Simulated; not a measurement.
**Single-point calculation, with input and output: CdS**

- system: CdS (4 atoms in the cell)
- method: DFT, r2SCAN, PAW with the program's default frozen-core files, scalar-relativistic; levels and slopes on a fine mesh, no spin polarisation

The structure derives from an entry of the Crystallography Open Database.

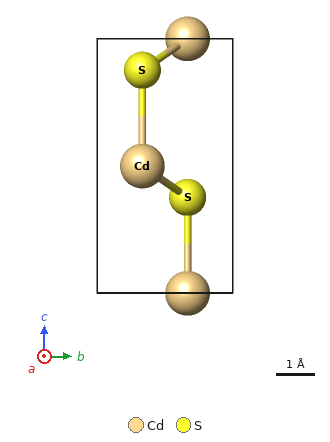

**Figure 1.** The input geometry (ball-and-stick view of the cell of the calculation, along the a axis).

**Results in brief**

```csv
quantity,value
outcome,converged
space group (tolerance 0.01 Å),P6₃mc (186)
electrons treated,52
free energy,−18351.2302 eV
Fermi energy,6.311 eV
gap on the k-point mesh,1.63 eV
pressure,0.01 GPa
largest force (length of the vector),0.001 eV/Å
hardware,"1 thread of Intel Xeon (Sapphire Rapids), 32 GiB of memory available, shared host"
wall time,18 s
peak memory,0.6 GiB
```

**Input file**
```yaml
crystal:
  lattice:
    - [4.16379412821, 0.0, 0.0]
    - [-2.0818970641, 3.60595149116, 0.0]
    - [0.0, 0.0, 6.76624816594]
  atoms:
    - { symbol: Cd, position: [0.333333333333, 0.666666666667, -0.000961366922] }
    - { symbol: Cd, position: [0.666666666667, 0.333333333333, 0.499038633078] }
    - { symbol: S, position: [0.333333333333, 0.666666666667, 0.375961366922] }
    - { symbol: S, position: [0.666666666667, 0.333333333333, 0.875961366922] }
kpoints:
  mp_grid: { grid: [6, 6, 4] }
scf:
  occupations: { method: fixed }
hamiltonian:
  xc: r2scan
  pseudopotentials: { kind: paw }
output:
  forces: true
  stress: true
  eigenvalues: true
  eigenstates:
    nscf_kmesh: { grid: [10, 10, 6] }
    de_dk: true
    e_range: [-9, 11.63280046011]
checkpoint:
  write: ck
  write_wavefunctions: false
```

Command:
```bash
dft run input.yaml --threads 1 --pin off --max-ram 3072MiB --backend cpu --events-out ev --progress --plain --runs-dir out
```

**Log**
```
Engine: dft, x86_64-unknown-linux-gnu
Pseudopotentials: kind: paw
Pseudopotential: Cd, paw, valence charge 20, recommended cutoff 500 eV (meta_gga), Cd.paw
Pseudopotential: S, paw, valence charge 6, recommended cutoff 500 eV (meta_gga), S.paw
Functional definition: r2SCAN
  parameter k0 = 0.174
  parameter k1 = 0.065
  parameter a1 = 4.9479
  exchange = r2scan_x(k0 = k0, k1 = k1, a1 = a1)
  correlation = r2scan_c
Crystal: 4 atoms, lattice volume = 101.591 Å³
Basis set: ecut = 500 eV, 2575 PW (Γ), exchange–correlation on 128×128×200 points (64 copies of the dense FFT grid, shifted against one another)
Bands: 32, of which v1, the nominal top of the filled ones, is band 26 counted from 1 (25 counted from 0)
Symmetry: 12 space group operations
Space group: P63mc (ITA 186), of the structure as read, at distance tolerance 4.7e-5 Å
k-points: 21 of 144 (time reversal used)
Non-local potential: Cd, projectors of the file, l = 0: 3, l = 1: 2, l = 2: 2, l = 3: 1
Non-local potential: S, projectors of the file, l = 0: 2, l = 1: 2, l = 2: 2
PAW form: soft (Blöchl's): semilocal exchange-correlation on the pseudo side does not see the compensation charge
PAW frozen core: Cd, regenerated for the run's functional (the file was generated under x = pbe(κ = 0.804, μ = 0.2195149727645171), c = pbe(β = 0.06672455060314922))
PAW frozen core: S, regenerated for the run's functional (the file was generated under x = pbe(κ = 0.804, μ = 0.2195149727645171), c = pbe(β = 0.06672455060314922))
PAW one-centre angular grid: Cd, 590 points (default); XC on 160 Gauss nodes
PAW one-centre angular grid: S, 302 points (default); XC on 160 Gauss nodes
Initial density: superposition of atomic densities (neutral atoms: chi_scale 0, normalization atom), corrected by the library's trained network
Initial wavefunctions: pseudopotential atomic-orbital guess
Functional: x = r2scan, c = r2scan; τ floored in thin density (d = 2e-4 eV/Å³)
SCF iter   1: F=—  HF=-18351.207065 eV  |F-HF|=—  |Δ(HF+E_count)|=         —  Δρ=5.97e-3  dr2=1.90e-2  dr2_τ=3.20e-2  ethr=1.77e-3  ⟨swp⟩=5.0  Hψ=2300  notcnv=0  defer=80
preconditioner: auto → Resta (q_TF=auto, 2.440 Å⁻¹)  ε∞=4.2  [insulator: Δε(μ)=1.607 eV  Ē_g=12.276 eV  n_scr=22 (ndim 8)  ℏωp=22.1 eV  f_vac=0.134  ε∞_Penn≈4.2]
SCF iter   2: F=—  HF=-18351.227917 eV  |F-HF|=—  |Δ(HF+E_count)|=   2.09e-2  Δρ=3.39e-3  dr2=5.06e-3  dr2_τ=9.45e-4  ethr=3.66e-5  ⟨swp⟩=3.7  Hψ=1429  notcnv=0  defer=83
SCF iter   3: F=—  HF=-18351.230037 eV  |F-HF|=—  |Δ(HF+E_count)|=   2.12e-3  Δρ=7.08e-4  dr2=3.70e-4  dr2_τ=2.24e-5  ethr=9.72e-6  ⟨swp⟩=2.0  Hψ=703  notcnv=0  defer=83
SCF iter   4: F=—  HF=-18351.230203 eV  |F-HF|=—  |Δ(HF+E_count)|=   1.67e-4  Δρ=1.41e-4  dr2=2.14e-5  dr2_τ=1.04e-6  ethr=7.11e-7  ⟨swp⟩=2.8  Hψ=1168  notcnv=0  defer=83
SCF iter   5: F=—  HF=-18351.230207 eV  |F-HF|=—  |Δ(HF+E_count)|=   3.95e-6  Δρ=4.75e-5  dr2=2.32e-6  dr2_τ=8.59e-8  ethr=4.11e-8  ⟨swp⟩=2.0  Hψ=976  notcnv=0  defer=39
SCF iter   6: F=—  HF=-18351.230228 eV  |F-HF|=—  |Δ(HF+E_count)|=   2.03e-5  Δρ=8.50e-6  dr2=1.10e-7  dr2_τ=5.83e-9  ethr=4.46e-9  ⟨swp⟩=2.0  Hψ=996  notcnv=0  defer=36
SCF iter   7: F=—  HF=-18351.230228 eV  |F-HF|=—  |Δ(HF+E_count)|=   6.06e-8  Δρ=1.91e-6  dr2=3.80e-9  dr2_τ=6.02e-10  ethr=2.12e-10  ⟨swp⟩=2.0  Hψ=1014  notcnv=0  defer=36
SCF iter   8: F=—  HF=-18351.230228 eV  |F-HF|=—  |Δ(HF+E_count)|=   3.50e-9  Δρ=3.31e-7  dr2=1.10e-10  dr2_τ=1.00e-11  ethr=7.30e-12  ⟨swp⟩=2.0  Hψ=1014  notcnv=0  defer=36
SCF iter   9: F=-18351.230228 eV  HF=-18351.230228 eV  |F-HF|=1.09e-11  |Δ(HF+E_count)|=  1.67e-10  Δρ=7.99e-8  dr2=8.00e-12  dr2_τ=2.84e-13  ethr=1.00e-12  ⟨swp⟩=11.2  Hψ=3959  notcnv=0
SCF 1 converged in 9 iterations: F = -18351.230228 eV  dr2 = 8.00e-12
  greatest PAW one-centre occupation: 1.002 electrons in one spin orbital (limit 2), on the Cd atom at site 1 (counted from 0), in its partial waves of l = 1
```

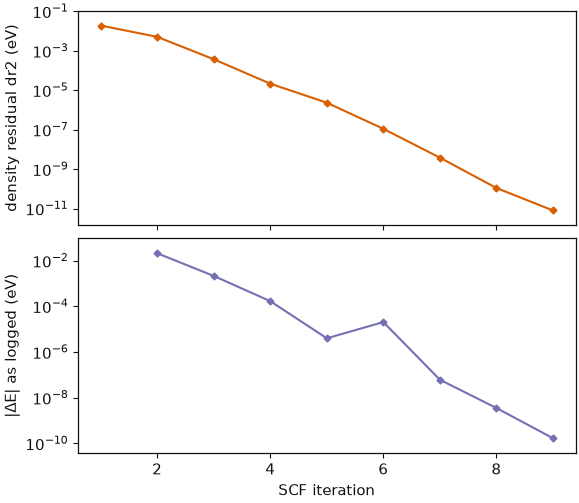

**Figure 2.** Convergence of the self-consistent field: density residual dr2 and size of the energy change against the SCF iteration. The residual falls at every step.

```
NSCF: frozen V_eff on 56 k-points
SCF converged after 9 iterations
Free energy (F): -18351.230228 eV
Harris-Foulkes:  -18351.230228 eV  (|F-HF|=1.09e-11)
Internal energy: -18351.230228 eV  (E = F + TS)
E sigma→0 (E₀):  -18351.230228 eV
Fermi energy:    6.310766 eV
--- Per-component energies (eV) ---
  E_band       = -1081.928366
  E_kinetic    = 1223.498563
  E_local      = -8109.143116  (includes V_loc(G=0)·N_el)
  E_nonlocal   = 126.344871
  E_hartree    = 3723.837007
  E_xc         = -519.778544
  E_vxc        = -680.210430  (∫ρ·V_xc dr)
  E_paw        = -9431.901214  (= ΣΔE_a)
  E_vpaw       = -1133.531186  (= ΣTr[D̂ρ^β])
  E_aug_tail   = 0.000013  (compensation charges beyond the density's cutoff)
  E_vtau       = 43.438935  (kinetic-family band-sum trace: ∫τ·v_τ [+ j·A + Jᵃ·Aᵃ] dr)
  E_ewald      = -5362.738733
  E_core_change = -1.349075  (= ΣΔE_core)
  E_smearing   = -0.000000  (= −TS)
  E_closure    = 0.000000  (closes the sum)
  Σ components = -18351.230228   (vs F -18351.230228, Δ=0.00e0)
--- Forces (eV/Å), atoms counted from 1 ---
  atom   1  Cd    -0.00000000    -0.00000000     0.00069581
  atom   2  Cd     0.00000000     0.00000000     0.00069581
  atom   3  S      0.00000000    -0.00000000    -0.00069020
  atom   4  S      0.00000000     0.00000000    -0.00069020
  max |Σ_I F_I| component: 1.12e-5 eV/Å
--- Stress (GPa, compression-positive) ---
        0.012893       0.000000       0.000000
        0.000000       0.012893      -0.000000
        0.000000       0.000000      -0.006855
  P = ⅓ Tr σ = 0.0063 GPa (0.063 kbar)
--- Band table (eV; the first three rows and the last of 21) ---
  k-point 0: bands = ["-97.7185", "-97.7185", "-57.8824", "-57.8819", "-57.8819", "-57.8818", "-57.8818", "-57.8818", "-6.4070", "-5.9925", "-1.5802", "-1.5755", "-1.5755", "-1.4902", "-1.4902", "-1.1600", "-1.1600", "-1.0744", "-1.0744", "-0.7358", "2.0278", "5.5714", "5.5714", "6.2716", "6.3108", "6.3108", "7.9431", "9.5389", "13.2973", "13.2973", "13.6229", "14.3890"]
  k-point 1: bands = ["-97.7185", "-97.7185", "-57.8823", "-57.8819", "-57.8819", "-57.8819", "-57.8818", "-57.8818", "-6.3447", "-6.0508", "-1.5660", "-1.5660", "-1.5303", "-1.5058", "-1.5058", "-1.1450", "-1.1450", "-1.0843", "-1.0843", "-0.9886", "2.6249", "5.3392", "5.6742", "5.6742", "6.1966", "6.1966", "8.7792", "9.6146", "13.1039", "13.3573", "13.3573", "13.7859"]
  k-point 2: bands = ["-97.7185", "-97.7185", "-57.8821", "-57.8821", "-57.8818", "-57.8818", "-57.8818", "-57.8818", "-6.1959", "-6.1959", "-1.5390", "-1.5390", "-1.5390", "-1.5390", "-1.3425", "-1.3425", "-1.1121", "-1.1121", "-1.1121", "-1.1121", "3.9097", "3.9097", "5.9297", "5.9297", "5.9297", "5.9297", "9.5795", "9.5795", "12.9128", "12.9128", "13.6284", "13.6284"]
  k-point 20: bands = ["-97.7185", "-97.7185", "-57.8823", "-57.8823", "-57.8821", "-57.8821", "-57.8820", "-57.8820", "-5.8968", "-5.8968", "-1.3895", "-1.3895", "-1.3733", "-1.3733", "-1.1542", "-1.1542", "-1.1439", "-1.1439", "-0.5889", "-0.5889", "2.3825", "2.3825", "3.9171", "3.9171", "5.2192", "5.2192", "11.1644", "11.1644", "12.7239", "12.7239", "13.2526", "13.2526"]
--- Fermi surface from the table of eigenstates not read: on its mesh, or on one of the eight of every second point, the electrons fill whole bands (an insulator's do; a metal wants a denser output.eigenstates.nscf_kmesh) ---
```
